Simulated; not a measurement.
Single-point calculation of GaFe

GaFe (P-6m2, 2 atoms in the cell), computed with DFT, PBEsol, PAW with the program's default frozen-core files, scalar-relativistic.

The structure derives from a Materials Project entry. It belongs to a series of runs on one base structure; here: spiral at 0.25 of the way from GAMMA to M, PAW files. Figures and captions count atoms from 1; the log counts them from 0 in places.

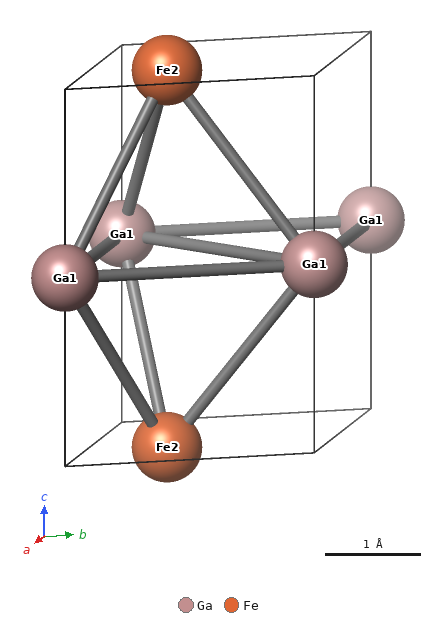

Fig. 1: The structure as given in the input (ball-and-stick view of the cell of the calculation, seen slightly off an axis; atoms are numbered from 1 in the order of the input).

## Input file
```yaml
crystal:
  lattice:
    - [2.7481305258, 0.0, 0.0]
    - [-1.3740652629, 2.3799508482, 0.0]
    - [0.0, 0.0, 4.030782]
  atoms:
    - { symbol: Ga, position: [0.0, 0.0, 0.5] }
    - { symbol: Fe, position: [0.6666666667, 0.3333333333, 0.0], spin: 2.2, spin_axis: [1.0, 0.0, 0.0] }
magnetization:
  noncollinear: true
  spin_spiral: { q: [0.125, 0.0, 0.0] }
kpoints:
  mp_grid: { grid: [12, 12, 7] }
scf:
  occupations: { method: fermi_dirac, width: 0.03 }
  lower_state_search: "off"
hamiltonian:
  xc: pbesol
  pseudopotentials: { kind: paw }
output:
  eigenvalues: false
```

Run on 2 threads of Arm Neoverse V1, 24 GiB of memory available, shared host.

Run as:
```bash
dft run input.yaml --threads 2 --pin off --max-ram 4096MiB --backend cpu --events-out ev --progress --plain --runs-dir out
```

## Output
```
settings of this run that can trade accuracy for cost: output.eigenvalues: false. Do not mix this run's numbers with those of runs without the same settings; the input reference describes each key
Engine: dft, aarch64-unknown-linux-gnu
Pseudopotentials: kind: paw
Pseudopotential: Ga, paw, valence charge 13, recommended cutoff 420 eV (normal), Ga.paw
Pseudopotential: Fe, paw, valence charge 16, recommended cutoff 420 eV (normal), Fe.paw
Functional definition: PBEsol
  exchange = pbesol_x
  correlation = pbesol_c
Crystal: 2 atoms, lattice volume = 26.363 Å³
Basis set: ecut = 420 eV, 523 PW (Γ)
Bands: 38, of which v1, the nominal top of the filled ones, is band 29 counted from 1 (28 counted from 0)
Symmetry: 4 space group operations
k-points: 172 of 1008
Spin spiral: q = (0.125, 0, 0) of the reciprocal vectors; moments are told in the frame that turns with it, a site's in that at the site
Non-local potential: Ga, projectors of the file, l = 0: 2, l = 1: 2, l = 2: 3, l = 3: 1
Non-local potential: Fe, projectors of the file, l = 0: 3, l = 1: 2, l = 2: 3, l = 3: 1
PAW form: soft (Blöchl's): semilocal exchange-correlation on the pseudo side does not see the compensation charge
PAW frozen core: Ga, regenerated for the run's functional, and the local potential with it (the file was generated under x = pbe(κ = 0.804, μ = 0.2195149727645171), c = pbe(β = 0.06672455060314922))
PAW frozen core: Fe, regenerated for the run's functional, and the local potential with it (the file was generated under x = pbe(κ = 0.804, μ = 0.2195149727645171), c = pbe(β = 0.06672455060314922))
PAW one-centre angular grid: Ga, 590 points (default); XC on 64 Gauss nodes
PAW one-centre angular grid: Fe, 590 points (default); XC on 64 Gauss nodes
Initial density: superposition of atomic densities (chi_scale 0.1, normalization cell)
Starting moments: Σ|m| = 2.2 μB on 1 of 2 sites
Initial wavefunctions: pseudopotential atomic-orbital guess
Functional: x = pbesol(κ = 0.804, μ = 0.12345679012345678), c = pbesol(β = 0.046)
SCF iter   1: F=—  HF=-8192.564179 eV  |F-HF|=—  |Δ(HF+E_count)|=         —  Δρ=5.59e-2  dr2=1.98e0  dr2_m=4.21e-2  ethr=3.10e-3  |M|=1.82e0 ∫|m|=1.99e0 μB  |m|>n=0.0e0 m-floor=0.0e0 τ_xc=2.4e-3 mc-row=0.0e0  β_m=0.30  ⟨swp⟩=5.9  Hψ=26190  notcnv=0
preconditioner: auto → none  [metal: Δε(μ)=0.001 eV  Ē_g=12.268 eV  σ=0.030 eV  W_gap=0.01  n_scr=8 (ndim 8)  ℏωp=33.1 eV  f_vac=0.000  D(μ)=2.17/eV (n_scr^D=22)]
SCF iter   2: F=—  HF=-8192.451468 eV  |F-HF|=—  |Δ(HF+E_count)|=   1.13e-1  Δρ=1.07e-1  dr2=2.34e0  dr2_m=2.02e-2  ethr=3.10e-3  |M|=1.99e0 ∫|m|=2.19e0 μB  |m|>n=0.0e0 m-floor=0.0e0 τ_xc=2.1e-3 mc-row=0.0e0  β_m=1.00  ⟨swp⟩=3.1  Hψ=12932  notcnv=0  defer=403
SCF iter   3: F=—  HF=-8192.190455 eV  |F-HF|=—  |Δ(HF+E_count)|=   2.61e-1  Δρ=1.86e-2  dr2=1.08e-1  dr2_m=6.47e-3  ethr=3.10e-3  |M|=1.97e0 ∫|m|=2.22e0 μB  |m|>n=0.0e0 m-floor=0.0e0 τ_xc=5.2e-3 mc-row=0.0e0  β_m=1.00  ⟨swp⟩=3.0  Hψ=11265  notcnv=0  defer=399
SCF iter   4: F=—  HF=-8192.162864 eV  |F-HF|=—  |Δ(HF+E_count)|=   2.76e-2  Δρ=9.23e-3  dr2=8.02e-3  dr2_m=3.76e-3  ethr=3.72e-4  |M|=1.99e0 ∫|m|=2.27e0 μB  |m|>n=0.0e0 m-floor=0.0e0 τ_xc=5.7e-3 mc-row=0.0e0  β_m=1.00  ⟨swp⟩=2.9  Hψ=9790  notcnv=0  defer=402
SCF iter   5: F=—  HF=-8192.165703 eV  |F-HF|=—  |Δ(HF+E_count)|=   2.84e-3  Δρ=3.09e-3  dr2=1.89e-3  dr2_m=7.72e-4  ethr=2.76e-5  |M|=2.01e0 ∫|m|=2.29e0 μB  |m|>n=0.0e0 m-floor=0.0e0 τ_xc=6.1e-3 mc-row=0.0e0  β_m=1.00  ⟨swp⟩=2.0  Hψ=11697  notcnv=0  defer=402
SCF iter   6: F=—  HF=-8192.171752 eV  |F-HF|=—  |Δ(HF+E_count)|=   6.05e-3  Δρ=1.70e-3  dr2=1.14e-4  dr2_m=2.94e-4  ethr=6.52e-6  |M|=2.01e0 ∫|m|=2.30e0 μB  |m|>n=0.0e0 m-floor=0.0e0 τ_xc=6.3e-3 mc-row=0.0e0  β_m=0.30  ⟨swp⟩=2.0  Hψ=11476  notcnv=0  defer=402
Mixer restart at iter 6: flushing history
spin-set hold released at iteration 6 (site moments contracting): the magnetisation degrees of freedom join the quasi-Newton model from the next iteration; the mixer history was flushed
SCF iter   7: F=—  HF=-8192.176851 eV  |F-HF|=—  |Δ(HF+E_count)|=   5.10e-3  Δρ=2.41e-3  dr2=8.34e-5  dr2_m=4.24e-4  ethr=3.93e-7  |M|=2.02e0 ∫|m|=2.31e0 μB  |m|>n=0.0e0 m-floor=0.0e0 τ_xc=6.5e-3 mc-row=0.0e0  β_m=0.65  ⟨swp⟩=2.3  Hψ=11368  notcnv=0  defer=402
SCF iter   8: F=—  HF=-8192.184042 eV  |F-HF|=—  |Δ(HF+E_count)|=   7.19e-3  Δρ=6.50e-3  dr2=1.08e-2  dr2_m=2.20e-4  ethr=2.88e-7  |M|=2.03e0 ∫|m|=2.33e0 μB  |m|>n=0.0e0 m-floor=0.0e0 τ_xc=7.2e-3 mc-row=0.0e0  β_m=0.49  ⟨swp⟩=3.0  Hψ=17056  notcnv=0  defer=402
SCF iter   9: F=—  HF=-8192.182670 eV  |F-HF|=—  |Δ(HF+E_count)|=   1.37e-3  Δρ=2.48e-3  dr2=1.20e-3  dr2_m=3.74e-4  ethr=2.88e-7  |M|=2.04e0 ∫|m|=2.34e0 μB  |m|>n=0.0e0 m-floor=0.0e0 τ_xc=7.2e-3 mc-row=0.0e0  β_m=0.54  ⟨swp⟩=3.0  Hψ=14331  notcnv=0  defer=402
SCF iter  10: F=—  HF=-8192.182669 eV  |F-HF|=—  |Δ(HF+E_count)|=   9.86e-7  Δρ=7.13e-4  dr2=4.95e-5  dr2_m=3.09e-5  ethr=2.88e-7  |M|=2.04e0 ∫|m|=2.35e0 μB  |m|>n=0.0e0 m-floor=0.0e0 τ_xc=7.4e-3 mc-row=0.0e0  β_m=0.51  ⟨swp⟩=2.0  Hψ=12518  notcnv=0  defer=397
SCF iter  11: F=—  HF=-8192.182669 eV  |F-HF|=—  |Δ(HF+E_count)|=   2.69e-7  Δρ=1.17e-4  dr2=1.23e-6  dr2_m=8.71e-7  ethr=1.71e-7  |M|=2.04e0 ∫|m|=2.35e0 μB  |m|>n=0.0e0 m-floor=0.0e0 τ_xc=7.4e-3 mc-row=0.0e0  β_m=0.47  ⟨swp⟩=2.0  Hψ=9427  notcnv=0  defer=397
iter 12 did not close the SCF: its close was put off for a magnetic moment that had not settled (scf_convergence_deferred on its scf_iter line)
SCF iter  12: F=-8192.182669 eV  HF=-8192.182669 eV  |F-HF|=4.97e-8  |Δ(HF+E_count)|=   9.41e-8  Δρ=3.55e-5  dr2=1.14e-8  dr2_m=9.43e-8  ethr=3.45e-10  |M|=2.04e0 ∫|m|=2.35e0 μB  |m|>n=0.0e0 m-floor=0.0e0 τ_xc=7.4e-3 mc-row=0.0e0  β_m=0.66  ⟨swp⟩=2.0  Hψ=22647  notcnv=0
SCF iter  13: F=-8192.182669 eV  HF=-8192.182669 eV  |F-HF|=4.38e-9  |Δ(HF+E_count)|=   6.41e-8  Δρ=1.00e-5  dr2=1.14e-8  dr2_m=8.21e-9  ethr=3.94e-11  |M|=2.04e0 ∫|m|=2.35e0 μB  |m|>n=0.0e0 m-floor=0.0e0 τ_xc=7.4e-3 mc-row=0.0e0  ⟨swp⟩=2.0  Hψ=18766  notcnv=0
SCF 1 converged in 13 iterations: F = -8192.182669 eV  dr2 = 1.14e-8
  greatest PAW one-centre occupation: 1.001 electrons in one spin orbital (limit 2), on the Fe atom at site 1 (counted from 0), in its partial waves of l = 1
```

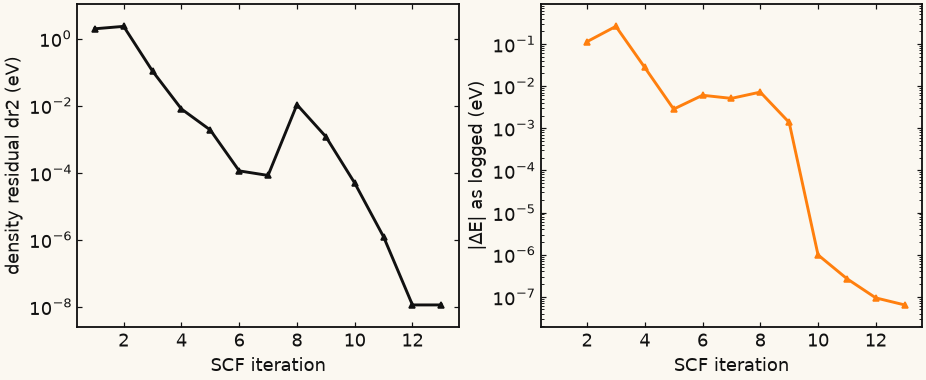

Fig. 2: Convergence of the self-consistent field: density residual dr2 and size of the energy change against the SCF iteration. The residual comes down, with one marked jump up, by a factor of about 150, at step 8.

```
SCF converged after 13 iterations
Magnetization: |M| = 2.0368 μB,  M = (+2.0368, +0.0016, +0.0000) μB
Absolute magnetization: 2.3449 μB (∫|m|, with the PAW one-centre terms)
  site 0: m = (-0.0552, +0.0015, +0.0000) μB, |m| = 0.0552 μB  (R = 1.06 Å)
  site 1: m = (+2.1644, +0.0003, +0.0000) μB, |m| = 2.1644 μB  (R = 1.06 Å)
Free energy (F): -8192.182669 eV
Harris-Foulkes:  -8192.182669 eV  (|F-HF|=4.38e-9)
Internal energy: -8192.177353 eV  (E = F + TS)
E sigma→0 (E₀):  -8192.180011 eV
Entropy (-TS):   -0.005316 eV (-2.658 meV/atom)
Fermi energy:    15.258472 eV
--- Per-component energies (eV) ---
  E_band       = -230.129714
  E_kinetic    = 466.967633
  E_local      = -3818.880930  (includes V_loc(G=0)·N_el)
  E_nonlocal   = 646.236377
  E_hartree    = 1696.599077
  E_xc         = -186.301794
  E_vxc        = -210.350596  (∫ρ·V_xc dr)
  E_paw        = -3283.703081  (= ΣΔE_a)
  E_vpaw       = -707.304817  (= ΣTr[D̂ρ^β])
  E_aug_tail   = 0.000625  (compensation charges beyond the density's cutoff)
  E_ewald      = -3714.137440
  E_core_change = 1.042179  (= ΣΔE_core)
  E_smearing   = -0.005316  (= −TS)
  E_closure    = 0.000000  (closes the sum)
  Σ components = -8192.182669   (vs F -8192.182669, Δ=0.00e0)
settings of this run that can trade accuracy for cost: output.eigenvalues: false. Do not mix this run's numbers with those of runs without the same settings; the input reference describes each key
```

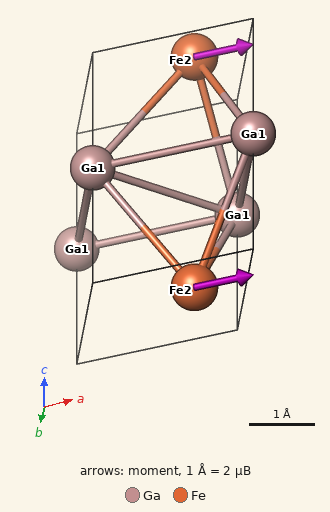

Fig. 3: Magnetic moments of the sites as pink arrows (ball-and-stick view of the cell of the calculation, seen at an oblique angle; atoms are numbered from 1 in the order of the input); small moments hardly show. Site moments: Fe2 (2.05 μB). They are counted near the atoms and needn't add up to the moment of the cell.

## Key numbers

- outcome: converged
- space group (tolerance 0.01 Å): P-6m2 (187)
- electrons treated: 29
- free energy: −8192.1827 eV
- Fermi energy: 15.258 eV
- net moment of the cell: 2.04 μB
- integrated absolute moment: 2.34 μB
- wall time: 44 s (CPU time 87 s)
- peak memory: 0.58 GiB
